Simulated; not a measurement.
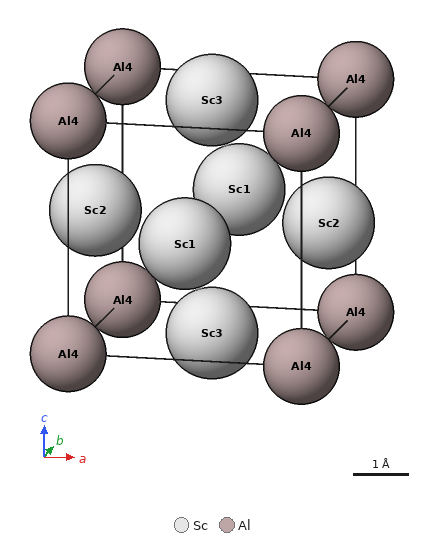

Fig. 1: The input geometry (spheres-only view of the cell of the calculation, seen slightly off an axis; atoms are numbered from 1 in the order of the input).

# Single-point calculation of Sc3Al

The run: single-point calculation of Sc3Al (4 atoms in the cell). Method and program: DFT HSE06, scalar-relativistic, plane waves, PAW, no spin polarisation (unnamed code).

The structure derives from a Materials Project entry. Figures and captions count atoms from 1; the log counts them from 0 in places.

**Input**
```yaml
crystal:
  lattice:
    - [4.4282647947, 0.0, 0.0]
    - [0.0, 4.4282647947, 0.0]
    - [0.0, 0.0, 4.4282647947]
  atoms:
    - { symbol: Sc, position: [0.5, 0.0, 0.5] }
    - { symbol: Sc, position: [0.0, 0.5, 0.5] }
    - { symbol: Sc, position: [0.5, 0.5, 0.0] }
    - { symbol: Al, position: [0.0, 0.0, 0.0] }
basis:
  ecutwfc: 420
kpoints:
  mp_grid: { grid: [6, 6, 6] }
  band_path:
    path:
      - [[0.0, 0.0, 0.0], [0.0, 0.5, 0.0], [0.5, 0.5, 0.0], [0.0, 0.0, 0.0], [0.5, 0.5, 0.5], [0.0, 0.5, 0.0]]
      - [[0.5, 0.5, 0.5], [0.5, 0.5, 0.0]]
    npoints: 4
hamiltonian:
  xc: hse06
scf:
  occupations: { method: gaussian, width: 0.1 }
output:
  forces: true
  stress: true
  eigenvalues: true
  populations: true
  dos: { projected: true, de: 0.02 }
  bader: false
  write_density: true
  write_potential: true
  elf: true
  volumetric_format: npy
```

Run as:
```bash
dft run input.yaml --threads 2 --pin off --max-ram 5120MiB --backend cpu --events-out ev --progress --plain --runs-dir out
```

**Log**
```
Warning: output.stress: scf.convergence.dr2_threshold = 1e-7 eV (the SCF's general default) is looser than the 4e-10 eV advised for a printed stress (1e-10 eV for each atom of the cell: 4). What an SCF threshold leaves in a stress goes as its square root, and in the free energy as the threshold itself, and one threshold admits the most on a small cell: of the crystals measured, under no hybrid functional and no lock of the moments, on runs that ended without the residual-converged pass, on stresses that held no estimate of that error, the worst erred by over 100 MPa in a component at 1e-7 eV an atom and by under 5 at 1e-10. Set scf.convergence.dr2_threshold to 4e-10 eV or tighter. The threshold is an SCF's pass mark: one that does not reach it within its budget of iterations ends unconverged, or closes short of it on a stop that the run arms, and scf.convergence.dr2_threshold's page says what that costs each kind of run
Warning: output.stress: scf.exx.energy_threshold = 1e-6 eV is looser than the 4e-8 eV advised for a stress under a hybrid functional (1e-8 eV for each atom of the cell: 4). Every SCF of the exchange loop can meet its threshold on dr2 while the loop round them stops early: no threshold on dr2 bounds what that leaves in the stress. Set scf.exx.energy_threshold to 4e-8 eV or tighter. The threshold is the loop's pass mark: a loop that does not reach it within its budget of cycles ends unconverged, and scf.exx.energy_threshold's page has the law
Engine: dft, x86_64-unknown-linux-gnu
Pseudopotentials: kind: paw
Pseudopotential: Sc, paw, valence charge 11, recommended cutoff 420 eV (normal), Sc.paw
Pseudopotential: Al, paw, valence charge 3, recommended cutoff 420 eV (normal), Al.paw
Functional definition: HSE06
  parameter a = 0.25
  parameter omega = 0.11/bohr
  exchange = pbe_x - a*pbe_x_sr(omega) + a*exact_x_sr(omega)
  correlation = pbe_c
Crystal: 4 atoms, lattice volume = 86.836 Å³
Basis set: ecut = 420 eV, 1743 PW (Γ), exchange–correlation on 60×60×60 points (8 copies of the dense FFT grid, shifted against one another)
Bands: 22, of which v1, the nominal top of the filled ones, is band 18 counted from 1 (17 counted from 0)
Symmetry: 48 space group operations
Space group: Pm-3m (ITA 221), of the structure as read, at distance tolerance 4.4e-5 Å
k-points: 20 of 216
Non-local potential: Sc, projectors of the file, l = 0: 3, l = 1: 2, l = 2: 3, l = 3: 1
Non-local potential: Al, projectors of the file, l = 0: 2, l = 1: 2, l = 2: 1
PAW form: soft (Blöchl's): semilocal exchange-correlation on the pseudo side does not see the compensation charge
PAW frozen core: Sc, regenerated for the run's functional, and the local potential with it (the file was generated under x = pbe(κ = 0.804, μ = 0.2195149727645171), c = pbe(β = 0.06672455060314922))
PAW frozen core: Al, regenerated for the run's functional, and the local potential with it (the file was generated under x = pbe(κ = 0.804, μ = 0.2195149727645171), c = pbe(β = 0.06672455060314922))
PAW one-centre angular grid: Sc, 590 points (default); XC on 64 Gauss nodes
PAW one-centre angular grid: Al, 110 points (default); XC on 64 Gauss nodes
Initial density: superposition of atomic densities (neutral atoms: chi_scale 0, normalization atom), corrected by the library's trained network
Initial wavefunctions: pseudopotential atomic-orbital guess
Functional: x = pbe(κ = 0.804, μ = 0.2195149727645171), c = pbe(β = 0.06672455060314922), warm-up for x = pbe(κ = 0.804, μ = 0.2195149727645171) + 0.25 (exact − pbe) at short range (hse, ω = 0.20786987370883472 Å⁻¹), c = pbe(β = 0.06672455060314922); HSE06 as pw.x's `hse` composes it (authors' and Libxc's form: `xc: wpbeh`)
SCF iter   1: F=—  HF=-6945.947108 eV  |F-HF|=—  |Δ(HF+E_count)|=         —  Δρ=2.80e-3  dr2=2.18e-2  ethr=1.77e-3  ⟨swp⟩=5.8  Hψ=1907  notcnv=0
preconditioner: auto → Kerker (q_TF=auto, 2.356 Å⁻¹)  [metal: Δε(μ)=0.050 eV  Ē_g=2.781 eV  σ=0.100 eV  W_gap=0.26  n_scr=18 (ndim 8)  ℏωp=13.8 eV  f_vac=0.000  D(μ)=3.85/eV (n_scr^D=26)]
SCF iter   2: F=—  HF=-6945.945027 eV  |F-HF|=—  |Δ(HF+E_count)|=   2.08e-3  Δρ=1.92e-3  dr2=1.08e-2  ethr=6.05e-5  ⟨swp⟩=3.8  Hψ=955  notcnv=0  defer=2
iter 3 solved again at ethr=7.92e-7 eV; its pass at ethr=2.99e-5 eV (dr2=2.85e-4 eV) is discarded
SCF iter   3: F=—  HF=-6945.942024 eV  |F-HF|=—  |Δ(HF+E_count)|=   3.00e-3  Δρ=5.63e-4  dr2=3.58e-4  ethr=7.92e-7  ⟨swp⟩=6.0  Hψ=2214  notcnv=0
eigensolver tolerance schedule calibrated: the retry pair's looser diagonalisation under-reported the residual by θ = 0.20 (0.13/decade); ethr = c·dr2/N_el runs at the constant in force after the calibration composes with the one it found (an armed cap, an earlier calibration), c = 6.0e-2
SCF iter   4: F=—  HF=-6945.941980 eV  |F-HF|=—  |Δ(HF+E_count)|=   4.44e-5  Δρ=4.17e-4  dr2=2.44e-4  ethr=5.95e-7  ⟨swp⟩=4.8  Hψ=1363  notcnv=0
SCF iter   5: F=—  HF=-6945.941911 eV  |F-HF|=—  |Δ(HF+E_count)|=   6.85e-5  Δρ=3.98e-5  dr2=1.49e-6  ethr=4.05e-7  ⟨swp⟩=4.0  Hψ=1111  notcnv=0
SCF iter   6: F=—  HF=-6945.941912 eV  |F-HF|=—  |Δ(HF+E_count)|=   5.84e-7  Δρ=9.96e-6  dr2=9.33e-8  ethr=2.48e-9  ⟨swp⟩=6.1  Hψ=1354  notcnv=0
SCF iter   7: F=—  HF=-6945.941912 eV  |F-HF|=—  |Δ(HF+E_count)|=   1.31e-8  Δρ=1.79e-6  dr2=2.28e-9  ethr=1.55e-10  ⟨swp⟩=4.5  Hψ=1195  notcnv=0
SCF iter   8: F=-6945.941912 eV  HF=-6945.941912 eV  |F-HF|=2.56e-10  |Δ(HF+E_count)|=  9.64e-11  Δρ=6.15e-7  dr2=3.92e-10  ethr=3.80e-12  ⟨swp⟩=5.7  Hψ=1401  notcnv=0
SCF 1 converged in 8 iterations: F = -6945.941912 eV  dr2 = 3.92e-10
  greatest PAW one-centre occupation: 0.998 electrons in one spin orbital (limit 2), on the Sc atom at site 2 (counted from 0), in its partial waves of l = 0
Initial density: handed on by an earlier stage of this run
Initial wavefunctions: those handed on with the density
Functional: x = pbe(κ = 0.804, μ = 0.2195149727645171) + 0.25 (exact − pbe) at short range (hse, ω = 0.20786987370883472 Å⁻¹), c = pbe(β = 0.06672455060314922); HSE06 as pw.x's `hse` composes it (authors' and Libxc's form: `xc: wpbeh`)
Exchange kernel: α = 0.2500, screened, ω = 0.2079 Å⁻¹, Wigner–Seitz truncation, v(0) = 1046.9023 eV·Å³, q-mesh 6×6×6, nearest image of the exchange supercell L = 26.57 Å, pair-density grid 20×20×20, without the augmentation charges, whose exchange is taken in its separable form by FFT convolution over the k-point mesh (sized by the pseudopotential files, 30×30×30 at the most), smooth part of the exact exchange by density-matrix convolution
Frozen-core exchange: fock
iter 1 solved again at ethr=1.75e-4 eV; its pass at ethr=1.00e-1 eV (dr2=1.05e-1 eV) is discarded
SCF iter   1: F=—  HF=-6946.636764 eV  |F-HF|=—  |Δ(HF+E_count)|=         —  Δρ=1.39e-2  dr2=2.99e-1  ethr=1.75e-4  ⟨swp⟩=5.4  Hψ=2249  notcnv=0
eigensolver tolerance schedule calibrated: the retry pair's looser diagonalisation under-reported the residual by θ = 0.61 (0.22/decade); ethr = c·dr2/N_el runs at the constant in force after the calibration composes with the one it found (an armed cap, an earlier calibration), c = 2.0e-2
preconditioner: auto → none  [insulator: Δε(μ)=0.115 eV  Ē_g=3.694 eV  σ=0.100 eV  W_gap=0.58  n_scr=18 (ndim 8)  ℏωp=13.8 eV  f_vac=0.000  D(μ)=2.97/eV (n_scr^D=26)]
SCF iter   2: F=—  HF=-6946.541366 eV  |F-HF|=—  |Δ(HF+E_count)|=   9.54e-2  Δρ=3.89e-3  dr2=3.24e-2  ethr=1.53e-4  ⟨swp⟩=4.5  Hψ=1525  notcnv=0
SCF iter   3: F=—  HF=-6946.582385 eV  |F-HF|=—  |Δ(HF+E_count)|=   4.10e-2  Δρ=2.77e-3  dr2=1.08e-2  ethr=1.38e-5  ⟨swp⟩=5.5  Hψ=1349  notcnv=0
SCF iter   4: F=—  HF=-6946.578993 eV  |F-HF|=—  |Δ(HF+E_count)|=   3.39e-3  Δρ=1.03e-3  dr2=1.36e-3  ethr=5.20e-6  ⟨swp⟩=4.0  Hψ=1259  notcnv=0
SCF iter   5: F=—  HF=-6946.584145 eV  |F-HF|=—  |Δ(HF+E_count)|=   5.15e-3  Δρ=8.30e-4  dr2=1.36e-3  ethr=3.63e-7  ⟨swp⟩=5.9  Hψ=1540  notcnv=0
SCF iter   6: F=-6946.583695 eV  HF=-6946.583697 eV  |F-HF|=2.51e-6  |Δ(HF+E_count)|=   4.47e-4  Δρ=1.10e-4  dr2=4.08e-5  ethr=3.63e-7  ⟨swp⟩=5.0  Hψ=1380  notcnv=0
SCF 2 stopped early in 6 iterations: F = -6946.583695 eV  dr2 = 4.08e-5
hybrid outer 1: dexx = +6.498e-2 eV, tail = 1.66e-4 eV
Exchange kernel: α = 0.2500, screened, ω = 0.2079 Å⁻¹, Wigner–Seitz truncation, v(0) = 1046.9023 eV·Å³, q-mesh 6×6×6, nearest image of the exchange supercell L = 26.57 Å, pair-density grid 20×20×20, without the augmentation charges, whose exchange is taken in its separable form by FFT convolution over the k-point mesh (sized by the pseudopotential files, 30×30×30 at the most), smooth part of the exact exchange by density-matrix convolution
Frozen-core exchange: fock
SCF iter   1: F=—  HF=-6946.583543 eV  |F-HF|=—  |Δ(HF+E_count)|=         —  Δρ=1.58e-4  dr2=3.53e-5  ethr=2.31e-6  ⟨swp⟩=5.7  Hψ=1190  notcnv=0
preconditioner: auto → none  [insulator: Δε(μ)=0.098 eV  Ē_g=3.550 eV  σ=0.100 eV  W_gap=0.51  n_scr=18 (ndim 8)  ℏωp=13.8 eV  f_vac=0.000  D(μ)=3.11/eV (n_scr^D=26)]
SCF iter   2: F=—  HF=-6946.583533 eV  |F-HF|=—  |Δ(HF+E_count)|=   1.08e-5  Δρ=2.96e-5  dr2=5.18e-6  ethr=5.54e-8  ⟨swp⟩=4.1  Hψ=1196  notcnv=0
SCF iter   3: F=—  HF=-6946.583573 eV  |F-HF|=—  |Δ(HF+E_count)|=   4.07e-5  Δρ=3.70e-5  dr2=1.76e-6  ethr=9.33e-10  ⟨swp⟩=6.2  Hψ=1567  notcnv=0
SCF iter   4: F=—  HF=-6946.583573 eV  |F-HF|=—  |Δ(HF+E_count)|=   5.36e-7  Δρ=7.14e-6  dr2=1.59e-6  ethr=9.33e-10  ⟨swp⟩=4.9  Hψ=1351  notcnv=0
SCF iter   5: F=—  HF=-6946.583579 eV  |F-HF|=—  |Δ(HF+E_count)|=   6.04e-6  Δρ=1.20e-5  dr2=1.69e-7  ethr=1.60e-10  ⟨swp⟩=6.2  Hψ=1509  notcnv=0
SCF iter   6: F=—  HF=-6946.583580 eV  |F-HF|=—  |Δ(HF+E_count)|=   1.10e-6  Δρ=7.82e-6  dr2=8.87e-8  ethr=1.60e-10  ⟨swp⟩=5.5  Hψ=1381  notcnv=0  defer=1
SCF iter   7: F=-6946.583580 eV  HF=-6946.583580 eV  |F-HF|=3.18e-10  |Δ(HF+E_count)|=   2.16e-7  Δρ=6.45e-7  dr2=1.35e-9  ethr=1.32e-10  ⟨swp⟩=5.5  Hψ=1486  notcnv=0  defer=1
SCF 3 converged in 7 iterations: F = -6946.583580 eV  dr2 = 1.35e-9
  Residual-converged pass: ⟨swp⟩=3.0  Hψ=910  notcnv=0  max |occ|·‖R‖ = 2.4e-6 eV (tolerance 2.4e-6 eV)  dr2=1.36e-9  dr2_onsite=3.16e-11  max |Δocc| = 4.9e-11
  greatest PAW one-centre occupation: 0.998 electrons in one spin orbital (limit 2), on the Sc atom at site 1 (counted from 0), in its partial waves of l = 0
hybrid outer 2: dexx = +8.233e-5 eV, tail = 2.15e-7 eV, Δε = 1.08e-2 eV (about 2.46e-4 eV left of the loop's levels)
Exchange kernel: α = 0.2500, screened, ω = 0.2079 Å⁻¹, Wigner–Seitz truncation, v(0) = 1046.9023 eV·Å³, q-mesh 6×6×6, nearest image of the exchange supercell L = 26.57 Å, pair-density grid 20×20×20, without the augmentation charges, whose exchange is taken in its separable form by FFT convolution over the k-point mesh (sized by the pseudopotential files, 30×30×30 at the most), smooth part of the exact exchange by density-matrix convolution
Frozen-core exchange: fock
SCF iter   1: F=—  HF=-6946.583583 eV  |F-HF|=—  |Δ(HF+E_count)|=         —  Δρ=3.01e-6  dr2=4.37e-9  ethr=1.52e-9  ⟨swp⟩=6.8  Hψ=1217  notcnv=0
preconditioner: auto → none  [insulator: Δε(μ)=0.097 eV  Ē_g=3.548 eV  σ=0.100 eV  W_gap=0.50  n_scr=18 (ndim 8)  ℏωp=13.8 eV  f_vac=0.000  D(μ)=3.11/eV (n_scr^D=26)]
SCF iter   2: F=-6946.583583 eV  HF=-6946.583583 eV  |F-HF|=1.01e-9  |Δ(HF+E_count)|=   1.83e-8  Δρ=1.98e-6  dr2=1.97e-9  ethr=5.74e-12  ⟨swp⟩=5.6  Hψ=1325  notcnv=0  defer=1
SCF 4 converged in 2 iterations: F = -6946.583583 eV  dr2 = 1.97e-9
  Residual-converged pass: ⟨swp⟩=2.5  Hψ=808  notcnv=0  max |occ|·‖R‖ = 2.4e-6 eV (tolerance 2.4e-6 eV)  dr2=1.99e-9  dr2_onsite=2.99e-10  max |Δocc| = 3.8e-12
```

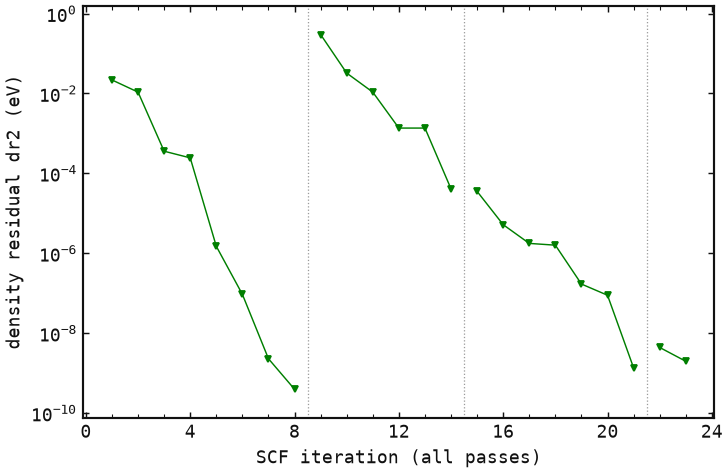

Fig. 2: Convergence of the self-consistent field: density residual dr2 against the SCF iteration. The run starts with a semilocal functional; after that each stretch between dotted lines is one SCF of the hybrid functional between two exact rebuilds of the exchange operator by the outer loop. Early passes are stopped at a loose threshold. The passes take 8, 6, 7 and 2 iterations.

```
hybrid outer 3: dexx = +2.862e-8 eV, tail = 4.61e-9 eV, Δε = 1.81e-4 eV (about 3.81e-5 eV left of the loop's levels), ΔF = 2.21e-29 eV/Å (tail 5.48e-30)
NSCF: frozen V_eff on 26 k-points
hybrid SCF converged: 3 outer / 15 inner (+8 warm-up), last move |dexx| = 2.86e-8 eV, tail = 4.61e-9 eV
Stability not checked: this state was not tested for a lower state beside it, because the functional holds exact exchange (a hybrid, or Hartree-Fock), whose exchange loop this test does not read (fock_operator; see scf.lower_state_search)
Free energy (F): -6946.583583 eV
Frozen-core exchange: fock
Harris-Foulkes:  -6946.583583 eV  (|F-HF|=1.01e-9)
Internal energy: -6946.568019 eV  (E = F + TS)
E sigma→0 (E₀):  -6946.575801 eV
Entropy (-TS):   -0.015565 eV (-3.891 meV/atom)
Fermi energy:    9.714468 eV
--- Per-component energies (eV) ---
  E_band       = -566.613349
  E_kinetic    = 804.025857
  E_local      = -2660.337084  (includes V_loc(G=0)·N_el)
  E_nonlocal   = 252.216789
  E_hartree    = 934.628341
  E_xc         = -285.087140
  E_vxc        = -333.509332  (∫ρ·V_xc dr)
  E_exx        = -102.783853  (= α·E_x^exact, valence–valence)
  E_paw        = -3297.495046  (= ΣΔE_a)
  E_vpaw       = -292.699878  (= ΣTr[D̂ρ^β])
  E_aug_tail   = 0.000023  (compensation charges beyond the density's cutoff)
  E_ewald      = -2591.203291
  E_core_change = -0.532616  (= ΣΔE_core)
  E_smearing   = -0.015565  (= −TS)
  E_closure    = 0.000001  (closes the sum)
  Σ components = -6946.583583   (vs F -6946.583583, Δ=0.00e0)
--- Forces (eV/Å), atoms counted from 1 ---
  atom   1  Sc     0.00000000    -0.00000000    -0.00000000
  atom   2  Sc     0.00000000    -0.00000000    -0.00000000
  atom   3  Sc     0.00000000    -0.00000000     0.00000000
  atom   4  Al     0.00000000     0.00000000    -0.00000000
  max |Σ_I F_I| component: 4.37e-29 eV/Å
--- Stress (GPa, compression-positive) ---
        0.771240       0.000000       0.000000
        0.000000       0.771240      -0.000000
        0.000000      -0.000000       0.771240
  P = ⅓ Tr σ = 0.7712 GPa (7.712 kbar)
--- Band table (eV; the first three rows and the last of 20) ---
  k-point 0: bands = ["-44.3958", "-44.2931", "-44.2931", "-21.6110", "-21.6110", "-21.6110", "-21.3313", "-21.3313", "-21.3313", "-21.2019", "-21.2019", "-21.2019", "1.4845", "6.4796", "8.5259", "8.5259", "9.2896", "9.2896", "9.2896", "10.0273", "10.0273", "10.0273"]
  k-point 1: bands = ["-44.3897", "-44.2990", "-44.2930", "-21.5950", "-21.5950", "-21.5885", "-21.3374", "-21.3374", "-21.3342", "-21.2342", "-21.2123", "-21.2123", "1.7403", "6.4685", "7.7877", "8.7857", "9.0254", "9.0254", "9.4378", "10.2345", "10.2345", "10.5614"]
  k-point 2: bands = ["-44.3738", "-44.3145", "-44.2928", "-21.5565", "-21.5565", "-21.5234", "-21.3573", "-21.3573", "-21.3401", "-21.3185", "-21.2319", "-21.2319", "2.4486", "5.5450", "7.6631", "8.6738", "8.6738", "9.4409", "9.8098", "10.5422", "10.5422", "11.2981"]
  k-point 19: bands = ["-44.3256", "-44.3256", "-44.3256", "-21.7821", "-21.5679", "-21.5679", "-21.5679", "-21.2254", "-21.2254", "-21.2000", "-21.2000", "-21.2000", "4.1119", "7.9022", "7.9022", "7.9022", "7.9138", "7.9138", "7.9138", "9.4698", "11.6824", "11.6824"]
--- Löwdin populations: 4 sites ---
  site symbol       q [e]
     0     Sc     10.5321
     1     Sc     10.5321
     2     Sc     10.5321
     3     Al      4.0709
  spilling = 0.009245 (of n_electrons = 36.000000)
```

**File populations.tsv**
```
# site	symbol	l	j	q
# orbitals = lowdin
# n_electrons = 36.000000
# spilling = 0.009245
0	Sc	0_3S	-	1.951596
0	Sc	0_4S	-	0.761184
0	Sc	1_3P	-	5.986179
0	Sc	2_3D	-	1.833130
1	Sc	0_3S	-	1.951596
1	Sc	0_4S	-	0.761184
1	Sc	1_3P	-	5.986179
1	Sc	2_3D	-	1.833130
2	Sc	0_3S	-	1.951596
2	Sc	0_4S	-	0.761184
2	Sc	1_3P	-	5.986179
2	Sc	2_3D	-	1.833130
3	Al	0_3S	-	1.133158
3	Al	1_3P	-	2.937745
```

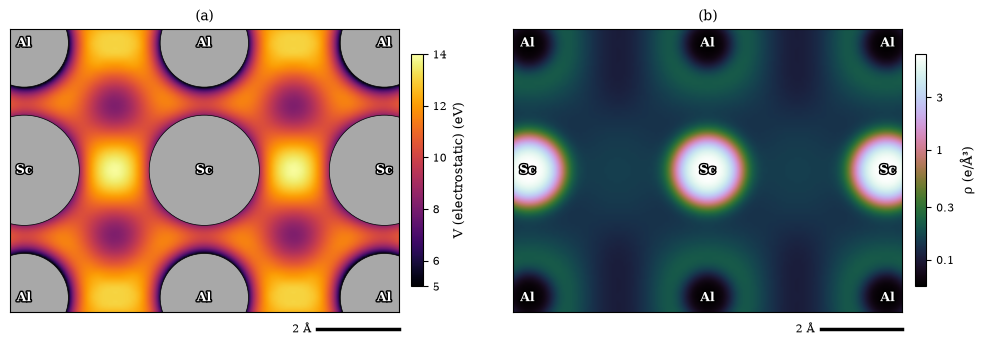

Fig. 3: (a) electrostatic potential (local pseudopotential plus Hartree) felt by an electron; (b) valence charge density (pseudo) on the (110) plane of the conventional cell. Grey discs, where drawn, cover atomic cores. Atoms in the plane: Sc and Al. Sc–Al (3.13 Å): ρ is about 0.16 e/Å³ halfway. Away from the nuclei the density in this plane falls to 0.1 e/Å³ at its lowest. Outside the cores the potential energy rises away from the atoms and is highest about 2.2 Å from the nearest atoms; outside the discs it spans about 8 eV, and its zero is arbitrary. In a PAW calculation such maps are meaningful between the atoms, not at the nuclei.

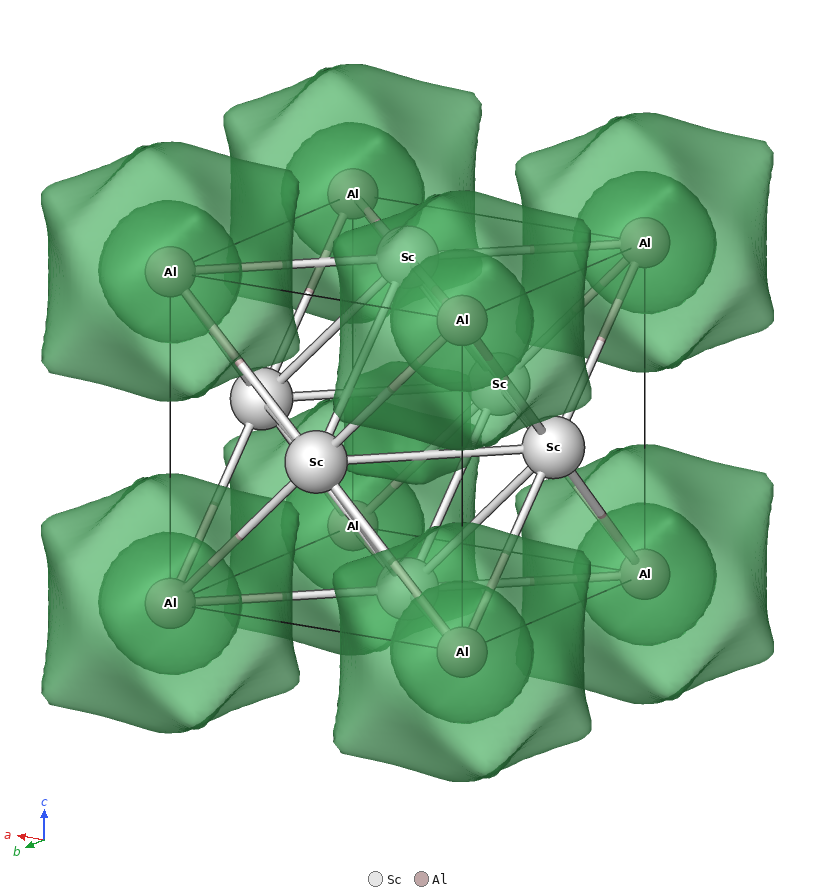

Fig. 4: Isosurface of the ELF at 0.6 (green), seen at an oblique angle. Core shells and regions of very low density are left out. Sticks mark near contacts. The outline is the cell set on symmetry axes. Profiles from the grid: Sc–Sc (3.13 Å): the ELF is about 0.20 at the midpoint (no shared electron pair). Sc–Al (3.13 Å): the ELF is about 0.50 at the midpoint, as expected for metallic bonding.

**Summary**

| quantity | value |
| --- | --- |
| outcome | converged |
| space group (tolerance 0.01 Å) | Pm-3m (221) |
| electrons treated | 36 |
| free energy | −6946.5836 eV |
| Fermi energy | 9.714 eV |
| gap on the k-point mesh | none (metallic) |
| pressure | 0.77 GPa |
| largest force (length of the vector) | under 0.001 eV/Å |
| hardware | 2 threads of Intel Xeon @ 2.50GHz (Skylake/Cascade Lake), 189 GiB of memory available, shared host |
| wall time | 40 min (CPU time 64 min) |
| peak memory | 2.9 GiB |

The program warns: the exchange loop's threshold is looser than advised for the stress; the SCF threshold is looser than advised for the printed stress.
